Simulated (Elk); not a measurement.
## BaFeO3: moments or none

Aim: find out whether BaFeO3 carries moments when they start parallel, and what they gain.

Calculated with Elk 11.2.3 (patched build); PBE with U = 5.40 eV, J = 0.90 eV on Fe d; all-electron APW+lo, Dirac cores, scalar-relativistic bands.

The database entry behind the starting cell differs from later determinations by our own check (an axis about 1.3 % long against later determinations), so it need not match the best structure at ambient conditions.

### Step 1. The starting structure

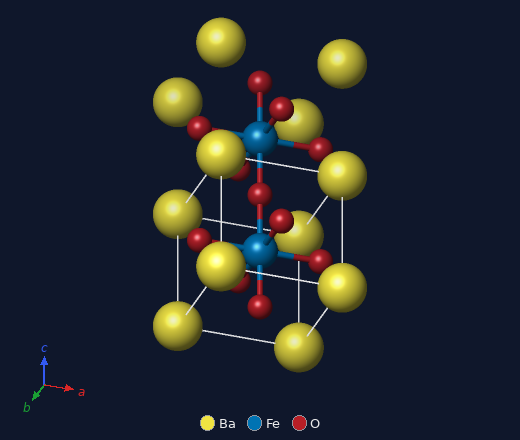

The starting structure, seen from a free direction (barium yellow, iron blue, oxygen red). 1×1×2 cells are drawn. Some periodic images of atoms are drawn too.

### Step 2. Order 1, typed as ferro +

The parallel start comes first: it fits the smallest cell, keeps the most symmetry and shows whether parallel moments form. A Hubbard term is added for the open shell, at a value in common use.

Moments are seeded by fields in the spheres (the last three columns under atoms), set against the wanted direction and reduced each loop.

elk.in

```
tasks
  0
  33
  73

xctype
  20

reducebf
  0.6

epsengy
  1e-05

maxscl
  100

rgkmax
  7.0

nempty
  12

swidth
  0.003

lmaxi
  3

spinpol
  .true.

sppath
  './'

avec
  7.59669902100 0.00000000000 0.00000000000
  0.00000000000 7.59669902100 0.00000000000
  0.00000000000 0.00000000000 7.59669902100

atoms
  3
  'Ba.in'
  1
  0.0000000000 0.0000000000 0.0000000000   0.000000 0.000000 0.000000
  'Fe.in'
  1
  0.5000000000 0.5000000000 0.5000000000   0.000000 0.000000 -0.300000
  'O.in'
  3
  0.5000000000 0.5000000000 0.0000000000   0.000000 0.000000 0.000000
  0.0000000000 0.5000000000 0.5000000000   0.000000 0.000000 0.000000
  0.5000000000 0.0000000000 0.5000000000   0.000000 0.000000 0.000000

ngridk
  6 6 6

dft+u
  1 1
  2 2 0.198446 0.033074

plot3d
  0 0 0
  1 0 0
  0 1 0
  0 0 1
  21 21 21
```

Command:

```
> OMP_NUM_THREADS=4 elk
```

Numbers of over 12 decimals in the logs are rounded to 6 here.

Log:

```text
Warning(gndstate): forces or DFT+U at lmaxo under 8 : 6
  [figures from our tests cut]: type lmaxo 8 and lmaxapw 10

--- INFO.OUT ---
┌─────────────────────────┐
│ Elk code version 11.2.3 │
└─────────────────────────┘

All units are atomic (Hartree, Bohr, etc.)

┌─────────────────────────────────────────────────┐
│ Ground-state run starting from atomic densities │
└─────────────────────────────────────────────────┘

Lattice vectors :
   7.596699021       0.000000000       0.000000000
   0.000000000       7.596699021       0.000000000
   0.000000000       0.000000000       7.596699021

Reciprocal lattice vectors :
  0.8270941484       0.000000000       0.000000000
   0.000000000      0.8270941484       0.000000000
   0.000000000       0.000000000      0.8270941484

Unit cell volume      :    438.4042548
Brillouin zone volume :   0.5658024774

Muffin-tin inner radius fraction :   0.1000000000E-01

Nuclei treated as point charges

Species : 1 (Ba)
 parameters loaded from : Ba.in
 name : barium
 nuclear charge    :   -56.00000000
 electronic charge :    56.00000000
 atomic mass :    250331.8071
 muffin-tin radius :    2.800000000
 number of radial points in muffin-tin :   1393
 inner part over the whole radius :   0.9950032293E-02
 number on inner part of muffin-tin    :    996
 approximate nuclear radius :   0.9171481901E-04
 number of mesh points to nuclear radius :    504
 atomic positions (lattice), magnetic fields (Cartesian) :
  1 :   0.00000000  0.00000000  0.00000000    0.00000000  0.00000000  0.00000000

Species : 2 (Fe)
 parameters loaded from : Fe.in
 name : iron
 nuclear charge    :   -26.00000000
 electronic charge :    26.00000000
 atomic mass :    101799.2075
 muffin-tin radius :    2.141914006
 number of radial points in muffin-tin :    993
 inner part over the whole radius :   0.9919286542E-02
 number on inner part of muffin-tin    :    698
 approximate nuclear radius :   0.7160107270E-04
 number of mesh points to nuclear radius :    334
 atomic positions (lattice), magnetic fields (Cartesian) :
  1 :   0.50000000  0.50000000  0.50000000    0.00000000  0.00000000 -0.30000000

Species : 3 (O)
 parameters loaded from : O.in
 name : oxygen
 nuclear charge    :   -8.000000000
 electronic charge :    8.000000000
 atomic mass :    29165.12205
 muffin-tin radius :    1.606435505
 number of radial points in muffin-tin :    593
 inner part over the whole radius :   0.9821042156E-02
 number on inner part of muffin-tin    :    406
 approximate nuclear radius :   0.5115538663E-04
 number of mesh points to nuclear radius :    174
 atomic positions (lattice), magnetic fields (Cartesian) :
  1 :   0.50000000  0.50000000  0.00000000    0.00000000  0.00000000  0.00000000
  2 :   0.00000000  0.50000000  0.50000000    0.00000000  0.00000000  0.00000000
  3 :   0.50000000  0.00000000  0.50000000    0.00000000  0.00000000  0.00000000

Total number of atoms per unit cell :    5
Total muffin-tin volume :    185.2095994
 ratio of muffin-tin to unit cell volume :   0.4224630518

Spin treatment :
 spin-polarised
 global magnetic field (Cartesian) :    0.000000000       0.000000000       0.000000000
 collinear magnetisation in z-direction

Number of Bravais lattice symmetries :   48
Number of crystal symmetries         :   48
Crystal has inversion symmetry
Real symmetric eigensolver will be used

k-point grid :      6     6     6
k-point offset :    0.000000000       0.000000000       0.000000000
k-point set is reduced with full crystal symmetry group
Total number of k-points :       20

Muffin-tin radius times maximum |G+k| :    7.000000000
 using average radius
Maximum |G+k| for APW functions       :    3.585617181
Maximum (1/2)|G+k|²                   :    6.428325284
Maximum |G| for potential and density :    12.00000000
Constant for pseudocharge density :    8
 order of it for each species :   15  15  15
 order of it for pair densities of each species (exact exchange by exxq0 0: 15) :   15  12   5
Radial integration step length :    1

G-vector grid sizes :     30    30    30
Number of G-vectors :    12893

Maximum angular momentum used for
 APW functions            :    8
 outer part of muffin-tin :    6
 inner part of muffin-tin :    3

Total nuclear charge    :   -106.0000000
Total core charge       :    52.00000000
Total valence charge    :    54.00000000
Total excess charge     :    0.000000000
Total electronic charge :    106.0000000

Effective Wigner radius, rₛ :   0.9957724243

Number of empty states         :     60
Total number of valence states :    176
Total number of core states    :     52

Third-order local-orbitals added for an l without core states : T
Total number of local-orbitals :     65

Exchange-correlation functional :     20     0     0
 Perdew-Burke-Ernzerhof, Phys. Rev. Lett. 77, 3865 (1996)
 gradient requirement :    1
 generalised gradient approximation (GGA)

DFT+U calculation
 fully localised limit (FLL)
 see Phys. Rev. B 52, R5467 (1995)
 species : 2 (Fe), l = 2, U =   0.19844600, J =   0.03307400

Smearing type :    3
 Fermi-Dirac
Smearing width :   0.3000000000E-02
Effective electronic temperature (K) :    947.3250744

Mixing type :    3
 Broyden mixing, J. Phys. A: Math. Gen. 17, L317 (1984)

Kohn-Sham potential initialised from atomic data

┌──────────────────────────────┐
│ Self-consistent loop started │
└──────────────────────────────┘

┌─────────────────┐
│ Loop number : 1 │
└─────────────────┘

Energies :
 Fermi                       :     0.142541
 sum of occupied eigenvalues :     -5867.5843050207
 electron kinetic            :      10197.286118541
 core electron kinetic       :      9748.5345756472
 Coulomb                     :     -19556.095677615
 Coulomb potential           :     -15703.211872753
 nuclear-nuclear             :     -1027.0915150280
 electron-nuclear            :     -21375.637081662
 Hartree                     :      2846.6329190748
 Madelung                    :     -11704.489741239
 xc potential                :     -361.47023246570
 xc effective B-field        :    -0.284030
 external B-field            :      0.000000
 exchange                    :     -274.71640771727
 correlation                 :     -5.050162
 DFT+U                       :     0.277130
 electron entropic           :    -0.71378597803610E-03
 total energy                :     -9638.2997127346
 (external B-field energy excluded from total)

Density of states at Fermi energy :    22.56501933
 (states/Hartree/unit cell)

Estimated indirect band gap :   0.7183082882E-02
 from k-point 16 to k-point 4
Estimated direct band gap   :   0.1134666373E-01
 at k-point 3

Charges :
 core                        :    52.00000000
[...]
atom 3                    :   0.5172850947E-01
 total in muffin-tins        :    3.759754330
 total moment                :    3.978252022

┌─────────────────┐
│ Loop number : 2 │
└─────────────────┘

Energies :
 Fermi                       :     0.130072
 sum of occupied eigenvalues :     -5867.7947275888
 electron kinetic            :      10194.293406836
 core electron kinetic       :      9746.5305601924
 Coulomb                     :     -19556.549857398
 Coulomb potential           :     -15703.086563431
 nuclear-nuclear             :     -1027.0915150280
 electron-nuclear            :     -21376.665303598
 Hartree                     :      2847.2069612286
 Madelung                    :     -11705.006575682
 xc potential                :     -358.70079015412
 xc effective B-field        :    -0.312391
 external B-field            :      0.000000
 exchange                    :     -274.77612906390
 correlation                 :     -5.048398
 DFT+U                       :     0.286223
 electron entropic           :    -0.53766637971906E-03
 total energy                :     -9641.7952921685
 (external B-field energy excluded from total)

Density of states at Fermi energy :    17.10178446
 (states/Hartree/unit cell)

Estimated indirect band gap :   0.7443886726E-02
 from k-point 16 to k-point 4
Estimated direct band gap   :   0.2983802393E-01
 at k-point 12

Charges :
 core                        :    52.00000000
 valence                     :    54.00000000
 interstitial                :    6.598052409
 muffin-tins (core leakage)
  species : 1 (Ba)
   atom 1                    :    53.61884538     (  0.5188756241E-05)
  species : 2 (Fe)
   atom 1                    :    22.86449842     ( -0.2192825228E-06)
  species : 3 (O)
   atom 1                    :    7.639534599     ( -0.1718989528E-06)
   atom 2                    :    7.639534599     ( -0.1718989528E-06)
   atom 3                    :    7.639534599     ( -0.1718989528E-06)
 total in muffin-tins        :    99.40194759
 total calculated charge     :    105.9995483
 total charge                :    106.0000000
 error                       :   0.4517259141E-03

Moments :
 interstitial                :   0.1844187168
 muffin-tins
  species : 1 (Ba)
   atom 1                    :   0.3793249278E-02
  species : 2 (Fe)
   atom 1                    :    3.770678941
  species : 3 (O)
   atom 1                    :   0.1368201990E-01
   atom 2                    :   0.1368201990E-01
   atom 3                    :   0.1368201990E-01
 total in muffin-tins        :    3.815518250
 total moment                :    3.999936966

RMS change in Kohn-Sham potential (target) :    2.709139190     (  0.1000000000E-05)
Absolute change in total energy (target)   :    3.495579434     (  0.1000000000E-04)

[... loops 3 to 24 left out ...]

┌──────────────────┐
│ Loop number : 25 │
└──────────────────┘

Energies :
 Fermi                       :     0.235820
 sum of occupied eigenvalues :     -5854.0020231960
 electron kinetic            :      10203.368380362
 core electron kinetic       :      9748.0222159466
 Coulomb                     :     -19561.735310605
 Coulomb potential           :     -15692.683661455
 nuclear-nuclear             :     -1027.0915150280
 electron-nuclear            :     -21397.085539051
 Hartree                     :      2862.4417434739
 Madelung                    :     -11715.393479878
 xc potential                :     -364.35935523198
 xc effective B-field        :    -0.327388
 external B-field            :      0.000000
 exchange                    :     -274.88694087989
 correlation                 :     -5.072197
 DFT+U                       :     0.371443
 electron entropic           :    -0.17099704133953E-02
 total energy                :     -9637.9563351368
 (external B-field energy excluded from total)

Density of states at Fermi energy :    57.19673217
 (states/Hartree/unit cell)

Estimated indirect band gap :   0.2305466943E-02
 from k-point 7 to k-point 6
Estimated direct band gap   :   0.8558120552E-02
 at k-point 10

Charges :
 core                        :    52.00000000
 valence                     :    54.00000000
 interstitial                :    6.833621458
 muffin-tins (core leakage)
  species : 1 (Ba)
   atom 1                    :    53.77081773     (  0.5081745847E-05)
  species : 2 (Fe)
   atom 1                    :    24.05470573     ( -0.2192836153E-06)
  species : 3 (O)
   atom 1                    :    7.113618358     ( -0.1693327709E-06)
   atom 2                    :    7.113618358     ( -0.1693327709E-06)
   atom 3                    :    7.113618358     ( -0.1693327709E-06)
 total in muffin-tins        :    99.16637854
 total calculated charge     :    105.9997032
 total charge                :    106.0000000
 error                       :   0.2968055643E-03

Moments :
 interstitial                :   0.1188730257
 muffin-tins
  species : 1 (Ba)
   atom 1                    :   0.6895961196E-02
  species : 2 (Fe)
   atom 1                    :    3.904007520
  species : 3 (O)
   atom 1                    :   0.6547204624E-01
   atom 2                    :   0.6547204624E-01
   atom 3                    :   0.6547204624E-01
 total in muffin-tins        :    4.107319620
 total moment                :    4.226192645

RMS change in Kohn-Sham potential (target) :   0.4035812069E-06 (  0.1000000000E-05)
Absolute change in total energy (target)   :   0.6382122592E-05 (  0.1000000000E-04)

Convergence targets achieved

┌──────────────────┐
│ Loop number : 26 │
└──────────────────┘

Energies :
 Fermi                       :     0.235820
 sum of occupied eigenvalues :     -5854.0020163738
 electron kinetic            :      10203.368373783
 core electron kinetic       :      9748.0222180694
 Coulomb                     :     -19561.735299191
 Coulomb potential           :     -15692.683670154
 nuclear-nuclear             :     -1027.0915150280
 electron-nuclear            :     -21397.085507448
 Hartree                     :      2862.4417232848
 Madelung                    :     -11715.393464114
 xc potential                :     -364.35933258651
 xc effective B-field        :    -0.327389
 external B-field            :      0.000000
 exchange                    :     -274.88694015104
 correlation                 :     -5.072197
 DFT+U                       :     0.371443
 electron entropic           :    -0.17099678211076E-02
 total energy                :     -9637.9563296217
 (external B-field energy excluded from total)

Density of states at Fermi energy :    57.19668471
 (states/Hartree/unit cell)

Estimated indirect band gap :   0.2305376114E-02
 from k-point 7 to k-point 6
Estimated direct band gap   :   0.8558504841E-02
 at k-point 10

Charges :
 core                        :    52.00000000
 valence                     :    54.00000000
 interstitial                :    6.833621584
 muffin-tins (core leakage)
  species : 1 (Ba)
   atom 1                    :    53.77081778     (  0.5081744348E-05)
  species : 2 (Fe)
   atom 1                    :    24.05470444     ( -0.2192832405E-06)
  species : 3 (O)
   atom 1                    :    7.113618730     ( -0.1693336218E-06)
   atom 2                    :    7.113618730     ( -0.1693336218E-06)
   atom 3                    :    7.113618730     ( -0.1693336218E-06)
 total in muffin-tins        :    99.16637842
 total calculated charge     :    105.9997032
 total charge                :    106.0000000
 error                       :   0.2968056147E-03

Moments :
 interstitial                :   0.1188724225
 muffin-tins
  species : 1 (Ba)
   atom 1                    :   0.6895702397E-02
  species : 2 (Fe)
   atom 1                    :    3.904007824
  species : 3 (O)
   atom 1                    :   0.6547408771E-01
   atom 2                    :   0.6547408771E-01
   atom 3                    :   0.6547408771E-01
 total in muffin-tins        :    4.107325790
 total moment                :    4.226198212

┌──────────────────────────────┐
│ Self-consistent loop stopped │
└──────────────────────────────┘

Warning : forces or DFT+U at lmaxo under 8 : 6

Wrote STATE.OUT
```

Elapsed: 3 min, on 4 threads of Arm Neoverse V2, shared host; peak memory 0.51 GiB.

Spin moment in the muffin-tin sphere by atom:

```tsv
atom	spin moment in the muffin-tin sphere (μB)
Ba1	0.01
Fe2	3.90
O3	0.07
O4	0.07
O5	0.07
```

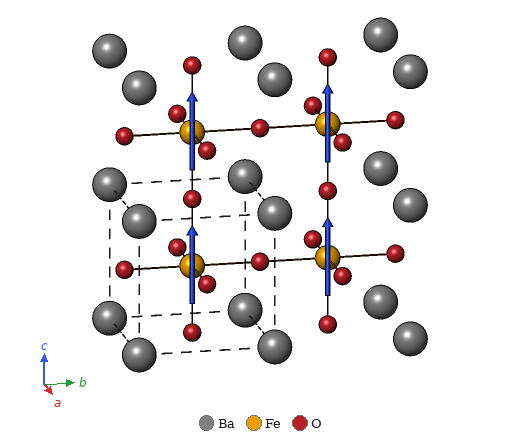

Spin moment in the muffin-tin sphere as arrows, the longest 3.90 μB. Up and down stand for the sign. Arrows give size and sign along the axis of quantisation, drawn up and down the page. 1×2×2 cells are drawn. Some periodic images of atoms are drawn too.

This step gave:

| Item | Value |
| --- | --- |
| density of states at the Fermi level | 2.102 states/eV/cell |
| moment between the spheres | 0.1189 μB |
| magnetization | 4.226 μB |
| final state | ferromagnetic |

After 26 cycles the largest moment stands at 3.90 μB.

(Part 1 of 3 ends here.)

[Logs and program files are shortened in this print: banners, set-up blocks, solver, clock and traceback lines can be left out without a mark of their own.]

[Logs are printed without paths, hosts, clocks, repeated set-up lines and the standing remarks that a program may print on its own settings, such as how far it seeks lower states.]

[Hosts, paths, dates, database ids (printed as entryN), source tags and the programs' standing remarks are cut or masked in the printed files.]

[Where a cell is said to come from a database of computed structures, the database is the Materials Project.]
